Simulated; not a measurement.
**AlO+ (triplet): one geometry, many settings**

What do other methods and options give for AlO+ (triplet) at this geometry, and how long do they take?

Program: an electronic-structure code, Gaussian basis. Level of theory: the settings change from run to run. These are calculated values, not measurements.

13 further runs of the same task are left out: 4 for a known fault of the program, 3 that didn't finish, 6 set aside as unsound or not needed.

## 1. The system

The geometry is a PBE0/def2-TZVP stationary point (not a proven minimum).

2 atoms, charge 1, spin multiplicity 3.

Atoms are counted from 1 here; the program's logs count them from 0.

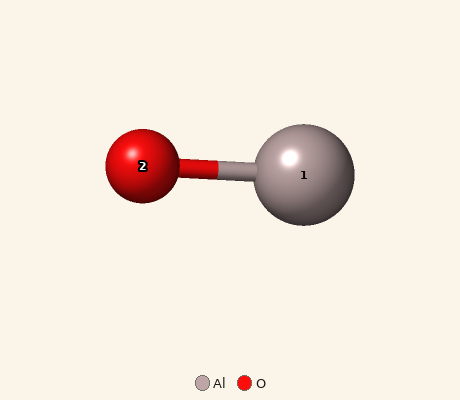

The geometry (aluminium light grey, oxygen red); atoms are numbered from 1 in the order of the file.

Geometry (Å):

```
Al    0.00000    0.00000    0.00000
O     0.00000    0.00000    1.73290
```

## 2. CCSD(T)/cc-pVTZ

in.yaml

```yaml
crystal:
  periodic: [false, false, false]
  atoms:
    - {symbol: Al, position_ang: [0.000000, 0.000000, 0.000000]}
    - {symbol: O, position_ang: [0.000000, 0.000000, 1.732900]}
basis:
  gaussian: {orbitals: cc-pVTZ}
total_charge: 1
magnetization: {spin_polarized: true, initial_magnetization: 2}
hamiltonian: {xc: {name: PBE}}
correlation: {method: ccsd_t, electrons: outside_noble_gas}
accuracy: high
scf: {omitted_lower_state_checks: [cluster_reference]}
```

On the command line:

```console
dft run in.yaml --threads 1 --pin off --events-out ev --progress --plain --max-ram 2393MiB
```

Log, cut to the lines that bear on the results:

```text
Functional definition: PBE
  name "PBE"
  cite "Perdew, Burke & Ernzerhof, Phys. Rev. Lett. 77, 3865 (1996) doi:10.1103/PhysRevLett.77.3865"
  parent pbe
[...]
883 factors; integrals over basis functions are off by at most 3.8e-9 eV
[...]
mean field -8627.99408384 eV, -317.0729343169 hartree, gradient 6.1e-8 eV, S^2 2.003914; 1 other end points of the search recorded, 0 dependent functions left out
6 core orbitals not correlated: weight in the atoms' cores, before any rotation towards them, 1.000 or more for the frozen orbitals, at most 0.000 for the correlated occupied ones
reference -8611.50309543 eV, -316.4669016705 hartree; 5, 3 occupied and 53, 55 virtual orbitals, 883 factors
second order -6.32389953 eV of doubles, -0.42052637 eV of singles
cycle   1  -6.39730075 eV  change    3.3e-1 eV  update   9.3e-2
[...]
cycle  25  -6.67687941 eV  change  -9.0e-11 eV  update  2.9e-10
perturbative correction -0.26784905 eV, -0.0098432709 hartree
Total energy: -8618.44782388 eV, -316.7221157338 hartree
Checks for a lower state left out: cluster_reference
```

It took 6 s on 1 thread of Arm Neoverse V2, shared host; peak memory 0.3 GiB.

From the report: ⟨S²⟩ of the determinant 2.004 (pure triplet: 2.00); correlation -6.9447 eV; T1 0.029; largest double amplitude 0.04. The orbitals are Kohn-Sham ones, so correlation energy and T1 don't compare with those on Hartree-Fock orbitals.

## 3. NEVPT2(4,9)/def2-SVP

in.yaml

```yaml
crystal:
  periodic: [false, false, false]
  atoms:
    - {symbol: Al, position_ang: [0.000000, 0.000000, 0.000000]}
    - {symbol: O, position_ang: [0.000000, 0.000000, 1.732900]}
basis:
  gaussian: {orbitals: def2-SVP}
total_charge: 1
magnetization: {spin_polarized: false, initial_magnetization: 2}
hamiltonian: {pseudopotentials: {relativity: none}}
correlation: {method: sc_nevpt2, electrons: outside_noble_gas, active_space: {window: {electrons: 4, orbitals: 9}, states: [{multiplicity: 3, weights: [0.5, 1]}, {multiplicity: 5, weights: [1]}]}}
scf: {lower_state_search: full}
output: {forces: true}
```

The command is unchanged.

Log, cut to the lines that bear on the results:

```text
Functional definition: HF
  name "HF"
  cite "Fock, Z. Phys. 61, 126 (1930) doi:10.1007/BF01340294"
  parent pbe
[...]
481 factors; integrals over basis functions are off by at most 1.4e-7 eV
[...]
mean field -8607.03649003 eV, -316.3027569498 hartree, gradient 8.1e-7 eV, S^2 2.000000; 15 other end points of the search recorded, 0 dependent functions left out
reference -8607.03649003 eV, -316.3027569498 hartree; 11, 9 occupied and 21, 23 virtual orbitals, 481 factors
state -8607.73093669 eV, -316.3282773938 hartree
state -8607.73052647 eV, -316.3282623185 hartree
state -8607.73093669 eV, -316.3282773938 hartree; corrected -8611.35789189 eV, -316.4615655389 hartree
state -8607.73052647 eV, -316.3282623185 hartree; corrected -8611.35100767 eV, -316.4613125485 hartree
state -8602.77890269 eV, -316.1462935010 hartree
state -8602.77890269 eV, -316.1462935010 hartree; corrected -8606.06807305 eV, -316.2671682821 hartree
[...]
Total energy: -8609.23921066 eV, -316.3837054400 hartree
Atom 0 at     0.000000     0.000000     0.000000 Å, force     0.000000     0.000000    -2.434497 eV/Å
Atom 1 at     0.000000     0.000000     1.732900 Å, force    -0.000000    -0.000000     2.434497 eV/Å
Dipole moment:    -0.000000    -0.000000    -0.675076 e Å
```

Run time: 9 s. Hardware: 1 thread of Arm Neoverse V2, shared host.

From the report: 324 determinants; active occupations (of the averaged states) 1.37, 1.19, 0.99, 0.41, 0.03, 0.01, 0.01, 0.00, 0.00.

## 4. HF/cc-pVDZ

in.yaml

```yaml
crystal:
  periodic: [false, false, false]
  atoms:
    - {symbol: Al, position_ang: [0.000000, 0.000000, 0.000000]}
    - {symbol: O, position_ang: [0.000000, 0.000000, 1.732900]}
basis:
  gaussian: {orbitals: cc-pVDZ}
total_charge: 1
magnetization: {spin_polarized: false, initial_magnetization: 2}
hamiltonian: {xc: hf}
output: {orbitals: {seedname: orbitals}}
```

Same command.

Log:

```text
Functional definition: HF
  name "HF"
  cite "Fock, Z. Phys. 61, 126 (1930) doi:10.1007/BF01340294"
  parent pbe
  exchange = exact_x
  correlation = 0
309 factors; integrals over basis functions are off by at most 6.5e-4 eV
mean field evaluation 1: about -8605.0160 eV, gradient 4.7e1 eV
mean field evaluation 2: about -8605.0667 eV, gradient 4.6e1 eV
mean field evaluation 4: about -8610.3781 eV, gradient 9.8e0 eV
mean field evaluation 8: about -8610.9586 eV, gradient 4.0e-1 eV
mean field evaluation 16: about -8605.1434 eV, gradient 3.1e1 eV
mean field evaluation 32: about -8605.7492 eV, gradient 1.4e1 eV
mean field -8610.95915357 eV, -316.4469121761 hartree, gradient 4.4e-5 eV, S^2 2.000000; 0 other end points of the search recorded, 0 dependent functions left out
reference -8610.95915357 eV, -316.4469121761 hartree; 11, 9 occupied and 21, 23 virtual orbitals, 309 factors
Total energy: -8610.95915357 eV, -316.4469121761 hartree
```

It took 0.18 s on 1 thread of Arm Neoverse V2, shared host.

## 5. BCCD(T)/cc-pVDZ

Edit in.yaml of step 4 so:

```diff
@@ -9,3 +9,5 @@
 magnetization: {spin_polarized: false, initial_magnetization: 2}
-hamiltonian: {xc: hf}
-output: {orbitals: {seedname: orbitals}}
+hamiltonian: {xc: {name: PBE0}}
+correlation: {method: bccd_t, electrons: outside_noble_gas, diis_vectors: 12}
+scf: {omitted_lower_state_checks: [cluster_reference]}
+output: {forces: true}
```

Launched as before.

Log, cut to the lines that bear on the results:

```text
Functional definition: PBE0
  name "PBE0"
  cite "Adamo & Barone, J. Chem. Phys. 110, 6158 (1999) doi:10.1063/1.478522"
  cite "Perdew, Burke & Ernzerhof, Phys. Rev. Lett. 77, 3865 (1996) doi:10.1103/PhysRevLett.77.3865"
  parent pbe
[...]
309 factors; integrals over basis functions are off by at most 6.5e-4 eV
[...]
mean field -8627.47298438 eV, -317.0537842649 hartree, gradient 7.7e-7 eV, S^2 2.000000; 0 other end points of the search recorded, 0 dependent functions left out
6 core orbitals not correlated: weight in the atoms' cores, before any rotation towards them, 1.000 or more for the frozen orbitals, at most 0.000 for the correlated occupied ones
reference -8610.65356511 eV, -316.4356820072 hartree; 5, 3 occupied and 21, 23 virtual orbitals, 309 factors
second order -4.87112441 eV of doubles, -0.29406748 eV of singles
cycle   1  -5.02782116 eV  change    1.3e-1 eV  update   9.7e-2
[...]
cycle  15  -5.25946499 eV  change   -3.1e-7 eV  update   7.4e-7
perturbative correction -0.15551732 eV, -0.0057151562 hartree
[...]
Total energy: -8616.06854743 eV, -316.6346789369 hartree
Atom 0 at     0.000000     0.000000     0.000000 Å, force    -0.000000     0.000000    -1.625851 eV/Å
Atom 1 at     0.000000     0.000000     1.732900 Å, force     0.000000    -0.000000     1.625851 eV/Å
Dipole moment:    -0.000000    -0.000000    -0.951244 e Å
Checks for a lower state left out: cluster_reference
```

It took 2.1 s on 1 thread of Arm Neoverse V2, shared host.

From the report: correlation -5.4150 eV; largest double amplitude 0.05.

## 6. MP2 on ROHF/6-31G*

in.yaml

```yaml
crystal:
  periodic: [false, false, false]
  atoms:
    - {symbol: Al, position_ang: [0.000000, 0.000000, 0.000000]}
    - {symbol: O, position_ang: [0.000000, 0.000000, 1.732900]}
basis:
  gaussian: {orbitals: "6-31G*"}
total_charge: 1
magnetization: {spin_polarized: false, initial_magnetization: 2}
hamiltonian: {pseudopotentials: {relativity: none}}
correlation: {method: mp2, electrons: valence}
scf: {lower_state_search: full}
output: {forces: true}
```

The command is unchanged.

Log, cut to the lines that bear on the results:

```text
Functional definition: HF
  name "HF"
  cite "Fock, Z. Phys. 61, 126 (1930) doi:10.1007/BF01340294"
  parent pbe
[...]
290 factors; integrals over basis functions are off by at most 8.1e-4 eV
[...]
mean field -8610.57298832 eV, -316.4327208646 hartree, gradient 2.8e-6 eV, S^2 2.000000; 12 other end points of the search recorded, 0 dependent functions left out
[...]
6 core orbitals not correlated: weight in the atoms' cores, before any rotation towards them, 1.000 or more for the frozen orbitals, at most 0.000 for the correlated occupied ones
reference -8610.57298832 eV, -316.4327208646 hartree; 5, 3 occupied and 23, 25 virtual orbitals, 290 factors
second order -4.37635940 eV of doubles, -0.08314005 eV of singles
[...]
Total energy: -8615.03248777 eV, -316.5966044468 hartree
Atom 0 at     0.000000     0.000000     0.000000 Å, force     0.000000     0.000000    -0.395936 eV/Å
Atom 1 at     0.000000     0.000000     1.732900 Å, force     0.000000     0.000000     0.395936 eV/Å
Dipole moment:    -0.000000     0.000000    -1.008766 e Å
```

It took 0.75 s on 1 thread of Arm Neoverse V2, shared host.

## 7. CASSCF(4,5)/def2-SVP

in.yaml

```yaml
crystal:
  periodic: [false, false, false]
  atoms:
    - {symbol: Al, position_ang: [0.000000, 0.000000, 0.000000]}
    - {symbol: O, position_ang: [0.000000, 0.000000, 1.732900]}
basis:
  gaussian: {orbitals: def2-SVP}
total_charge: 1
magnetization: {spin_polarized: false, initial_magnetization: 2}
correlation: {active_space: {window: {electrons: 4, orbitals: 5}}}
```

Same command.

Log:

```text
Functional definition: HF
  name "HF"
  cite "Fock, Z. Phys. 61, 126 (1930) doi:10.1007/BF01340294"
  parent pbe
  exchange = exact_x
  correlation = 0
286 factors; integrals over basis functions are off by at most 6.0e-4 eV
mean field evaluation 1: about -8601.1935 eV, gradient 4.6e1 eV
mean field evaluation 2: about -8601.2410 eV, gradient 4.6e1 eV
mean field evaluation 4: about -8606.4862 eV, gradient 9.5e0 eV
mean field evaluation 8: about -8607.0172 eV, gradient 1.6e0 eV
mean field evaluation 16: about -8607.0364 eV, gradient 8.2e-7 eV
mean field evaluation 32: about -8607.0363 eV, gradient 2.1e-1 eV
mean field evaluation 64: about -8604.9995 eV, gradient 4.8e-7 eV
mean field evaluation 96: about -8606.2456 eV, gradient 2.6e0 eV
mean field -8607.03642527 eV, -316.3027545699 hartree, gradient 8.1e-7 eV, S^2 2.000000; 9 other end points of the search recorded, 0 dependent functions left out
reference -8607.03642527 eV, -316.3027545699 hartree; 11, 9 occupied and 21, 23 virtual orbitals, 286 factors
state -8607.89803938 eV, -316.3344183042 hartree
Total energy: -8607.89803938 eV, -316.3344183042 hartree
```

It took 1.5 s on 1 thread of Arm Neoverse V2, shared host.

From the report: 100 determinants; active occupations 1.97, 1.00, 0.99, 0.02, 0.01.

## 8. CCSD on UHF/aug-cc-pVDZ

in.yaml

```yaml
crystal:
  periodic: [false, false, false]
  atoms:
    - {symbol: Al, position_ang: [0.000000, 0.000000, 0.000000]}
    - {symbol: O, position_ang: [0.000000, 0.000000, 1.732900]}
basis:
  gaussian: {orbitals: aug-cc-pVDZ}
total_charge: 1
magnetization: {spin_polarized: true, initial_magnetization: 2}
correlation: {method: ccsd, electrons: all, diis_vectors: 1}
scf: {lower_state_search: light}
```

Launched as before.

Log, cut to the lines that bear on the results:

```text
Functional definition: HF
  name "HF"
  cite "Fock, Z. Phys. 61, 126 (1930) doi:10.1007/BF01340294"
  parent pbe
[...]
492 factors; integrals over basis functions are off by at most 7.6e-4 eV
[...]
mean field -8611.46320281 eV, -316.4654356439 hartree, gradient 2.1e-6 eV, S^2 2.019383; 7 other end points of the search recorded, 0 dependent functions left out
determinant -8611.46320281 eV, -316.4654356439 hartree, with singles and doubles -8616.77162443 eV, -316.6605165404 hartree
determinant -8609.66532562 eV, -316.3993648758 hartree, with singles and doubles -8614.99490772 eV, -316.5952234053 hartree
determinant -8609.52720282 eV, -316.3942889565 hartree, with singles and doubles -8614.35141787 eV, -316.5715755894 hartree
reference -8611.46320281 eV, -316.4654356439 hartree; 11, 9 occupied and 39, 41 virtual orbitals, 492 factors
second order -4.91344102 eV of doubles, -0.00000000 eV of singles
cycle   1  -5.30414403 eV  change   -1.8e-1 eV  update   2.2e-2
[...]
cycle  17  -5.32546355 eV  change    3.4e-6 eV  update   1.3e-5
Total energy: -8616.78866636 eV, -316.6611428198 hartree
```

Run time: 4.2 s. Hardware: 1 thread of Arm Neoverse V2, shared host.

From the report: ⟨S²⟩ of the determinant 2.019 (pure triplet: 2.00); correlation -5.3255 eV; T1 0.017; largest double amplitude 0.04.

## 9. CCSD/def2-SVPD

in.yaml

```yaml
crystal:
  periodic: [false, false, false]
  atoms:
    - {symbol: Al, position_ang: [0.000000, 0.000000, 0.000000]}
    - {symbol: O, position_ang: [0.000000, 0.000000, 1.732900]}
basis:
  gaussian: {orbitals: def2-SVPD, fitting: {mean_field: def2-universal-jkfit}}
total_charge: 1
magnetization: {spin_polarized: false, initial_magnetization: 2}
hamiltonian: {xc: {name: B3LYP}, pseudopotentials: {relativity: none}}
correlation: {method: ccsd, electrons: all}
accuracy: high
```

Launched as before.

Log, cut to the lines that bear on the results:

```text
Functional definition: B3LYP
  name "B3LYP"
  cite "Stephens, Devlin, Chabalowski & Frisch, J. Phys. Chem. 98, 11623 (1994) doi:10.1021/j100096a001"
  cite "Becke, Phys. Rev. A 38, 3098 (1988) doi:10.1103/PhysRevA.38.3098"
  cite "Lee, Yang & Parr, Phys. Rev. B 37, 785 (1988) doi:10.1103/PhysRevB.37.785"
  cite "Vosko, Wilk & Nusair, Can. J. Phys. 58, 1200 (1980) doi:10.1139/p80-159"
[...]
205 factors; integrals over basis functions are off by at most 2.5e-1 eV
[...]
mean field -8629.64162709 eV, -317.1334804143 hartree, gradient 1.6e-8 eV, S^2 2.000000; 0 other end points of the search recorded, 0 dependent functions left out
[...]
reference -8606.80355426 eV, -316.2941967182 hartree; 11, 9 occupied and 36, 38 virtual orbitals, 205 factors
second order -5.41173557 eV of doubles, -0.41069601 eV of singles
cycle   1  -5.61684970 eV  change    2.0e-1 eV  update   9.4e-2
[...]
cycle  24  -5.86965448 eV  change  -8.7e-10 eV  update   1.1e-9
Total energy: -8612.67320875 eV, -316.5099025419 hartree
```

Run time: 3.4 s. Hardware: 1 thread of Arm Neoverse V2, shared host.

From the report: correlation -5.8697 eV; T1 0.017; largest double amplitude 0.04. The orbitals are Kohn-Sham ones, so correlation energy and T1 don't compare with those on Hartree-Fock orbitals.

## 10. CCSDT(Q)/B on UHF/STO-3G

in.yaml

```yaml
crystal:
  periodic: [false, false, false]
  atoms:
    - {symbol: Al, position_ang: [0.000000, 0.000000, 0.000000]}
    - {symbol: O, position_ang: [0.000000, 0.000000, 1.732900]}
basis:
  gaussian: {orbitals: STO-3G}
total_charge: 1
magnetization: {spin_polarized: true, initial_magnetization: 2}
correlation: {method: ccsdt_q_b, electrons: all}
accuracy: high
scf: {lower_state_search: off}
```

Same command.

Log:

```text
Functional definition: HF
  name "HF"
  cite "Fock, Z. Phys. 61, 126 (1930) doi:10.1007/BF01340294"
  parent pbe
  exchange = exact_x
  correlation = 0
these checks for a lower state are left out or cut short: stability, starts, cluster_reference, orbital_swaps, neighbouring_geometries, increment
224 factors; integrals over basis functions are off by at most 2.5e-8 eV
mean field evaluation 1: about -8503.6625 eV, gradient 1.8e1 eV
mean field evaluation 2: about -8503.6835 eV, gradient 1.8e1 eV
mean field evaluation 4: about -8507.8857 eV, gradient 2.4e0 eV
mean field evaluation 8: about -8508.0866 eV, gradient 3.9e-2 eV
mean field evaluation 16: about -8508.0859 eV, gradient 2.1e-8 eV
mean field -8508.08590392 eV, -312.6663899812 hartree, gradient 2.1e-8 eV, S^2 2.056117; 0 other end points of the search recorded, 0 dependent functions left out
reference -8508.08590392 eV, -312.6663899812 hartree; 11, 9 occupied and 3, 5 virtual orbitals, 224 factors
second order -0.96433400 eV of doubles, -0.00000000 eV of singles
cycle   1  -1.19474775 eV  change   -2.3e-1 eV  update   7.8e-2
cycle   2  -1.42602311 eV  change   -2.3e-1 eV  update   4.4e-2
cycle   3  -1.58532127 eV  change   -1.6e-1 eV  update   3.1e-2
cycle   4  -1.59688433 eV  change   -1.2e-2 eV  update   1.1e-2
cycle   5  -1.61437802 eV  change   -1.7e-2 eV  update   6.9e-3
cycle   6  -1.62664943 eV  change   -1.2e-2 eV  update   4.2e-3
cycle   7  -1.62283315 eV  change    3.8e-3 eV  update   1.9e-3
cycle   8  -1.62248141 eV  change    3.5e-4 eV  update   1.0e-3
cycle   9  -1.62543574 eV  change   -3.0e-3 eV  update   5.9e-4
cycle  10  -1.62473768 eV  change    7.0e-4 eV  update   3.8e-4
cycle  11  -1.62506802 eV  change   -3.3e-4 eV  update   2.4e-4
cycle  12  -1.62509112 eV  change   -2.3e-5 eV  update   1.3e-4
cycle  13  -1.62503853 eV  change    5.3e-5 eV  update   7.2e-5
cycle  14  -1.62512805 eV  change   -9.0e-5 eV  update   3.3e-5
cycle  15  -1.62513184 eV  change   -3.8e-6 eV  update   1.5e-5
cycle  16  -1.62512228 eV  change    9.6e-6 eV  update   9.3e-6
cycle  17  -1.62511960 eV  change    2.7e-6 eV  update   4.6e-6
cycle  18  -1.62511867 eV  change    9.2e-7 eV  update   2.2e-6
cycle  19  -1.62512053 eV  change   -1.9e-6 eV  update   9.8e-7
cycle  20  -1.62512192 eV  change   -1.4e-6 eV  update   4.8e-7
cycle  21  -1.62512183 eV  change    9.2e-8 eV  update   2.5e-7
cycle  22  -1.62512165 eV  change    1.8e-7 eV  update   1.3e-7
cycle  23  -1.62512152 eV  change    1.2e-7 eV  update   6.8e-8
cycle  24  -1.62512149 eV  change    3.8e-8 eV  update   3.1e-8
cycle  25  -1.62512157 eV  change   -8.3e-8 eV  update   6.9e-8
cycle  26  -1.62512164 eV  change   -7.0e-8 eV  update   3.5e-8
cycle  27  -1.62512166 eV  change   -1.9e-8 eV  update   1.9e-8
cycle  28  -1.62512168 eV  change   -1.9e-8 eV  update   1.2e-8
cycle  29  -1.62512168 eV  change   -4.4e-9 eV  update   7.7e-9
cycle  30  -1.62512168 eV  change   -1.8e-9 eV  update   3.4e-9
cycle  31  -1.62512168 eV  change   9.9e-10 eV  update   1.8e-9
perturbative correction 0.00015474 eV, 0.0000056868 hartree
Total energy: -8509.71087086 eV, -312.7261064148 hartree
Checks for a lower state left out: stability, starts, cluster_reference, orbital_swaps, neighbouring_geometries, increment
```

Wall time 4.6 s (1 thread of Arm Neoverse V2, shared host); peak memory 0.27 GiB.

From the report: ⟨S²⟩ of the determinant 2.056 (pure triplet: 2.00); correlation -1.6250 eV; T1 0.019; largest double amplitude 0.10.

## 11. All runs side by side

Where basis and cores are those of an earlier UCCSDT(Q)/cc-pVTZ run (-8618.5979 eV), and the state is the same kind, the miss against it is given.

| level | correlated | functions | energy (eV) | from UCCSDT(Q) (meV) | time |
| --- | --- | --- | --- | --- | --- |
| CCSD(T)/cc-pVTZ (on PBE orbitals) | outside noble gas | 64 | -8618.4478 | 150.0 | 6 s |
| NEVPT2(4,9)/def2-SVP (mean of several states) | outside noble gas | 32 | -8609.2392 |  | 9 s |
| HF/cc-pVDZ |  | 32 | -8610.9592 |  | 0.18 s |
| BCCD(T)/cc-pVDZ (on PBE0 orbitals) | outside noble gas | 32 | -8616.0685 |  | 2.1 s |
| MP2 on ROHF/6-31G* | valence | 34 | -8615.0325 |  | 0.75 s |
| CASSCF(4,5)/def2-SVP |  | 32 | -8607.8980 |  | 1.5 s |
| CCSD on UHF/aug-cc-pVDZ | all | 50 | -8616.7887 |  | 4.2 s |
| CCSD/def2-SVPD (on B3LYP orbitals) | all | 47 | -8612.6732 |  | 3.4 s |
| CCSDT(Q)/B on UHF/STO-3G | all | 14 | -8509.7109 |  | 4.6 s |

## 12. Outcome

| quantity | value |
| --- | --- |
| runs | 9 |
| quickest | HF/cc-pVDZ, 0.18 s |
| slowest | NEVPT2(4,9)/def2-SVP (mean of several states), 9 s |

What this shows: Total energies in different bases, with other cores or another treatment of relativity can't be set against each other. NEVPT2(4,9)/def2-SVP (mean of several states) took 50 times as long as HF/cc-pVDZ; the jobs differ in more than the method. Cores frozen from Kohn-Sham orbitals shift the total energy.
